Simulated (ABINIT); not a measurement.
# CsSnBr₃: electron bands

CsSnBr₃ in the cubic space group Pm3̄m; a = 5.785 Å. These bands were computed with PBE in ABINIT (a plane-wave cutoff of 1034 eV). Dots are the computed points. Zero is the top of the valence band.

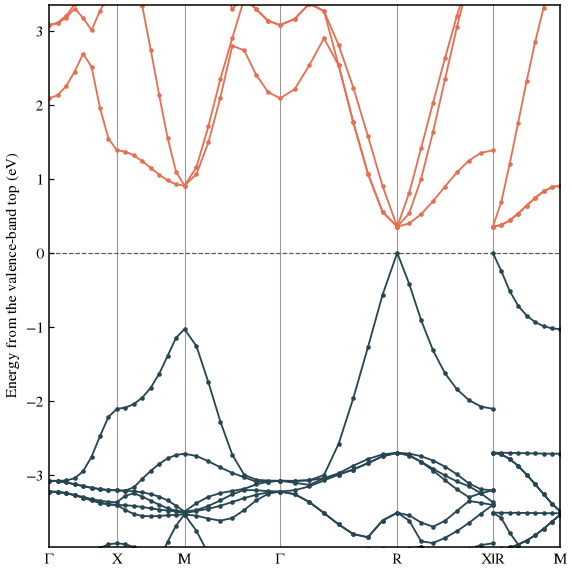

Both band edges lie at R on this path. The smallest gap on the path, 0.35 eV, is a vertical one to within 0.01 eV. Spin–orbit coupling is left out; with Sn in the crystal it would split and shift some of these bands, gaps included.

| point | highest filled (eV) | lowest empty (eV) | difference (eV) |
| --- | --- | --- | --- |
| Γ | −3.08 | 2.09 | 5.17 |
| X | −2.11 | 1.39 | 3.49 |
| M | −1.03 | 0.91 | 1.94 |
| R | 0.00 | 0.35 | 0.35 |

Wall times in the study that this comes from, which may hold more runs than are used here (ABINIT, PBE, CsSnBr3, 5 atoms, cutoff 38 Ha), all on 8 MPI ranks of Arm Neoverse N1, shared host:

| run | k-mesh | wall time |
| --- | --- | --- |
| SCF | 4×4×4 | 2.8 min |
| bands | – | 4.8 min |

Each time is that of one step. Some steps read the files of earlier runs, which need not all be listed here.
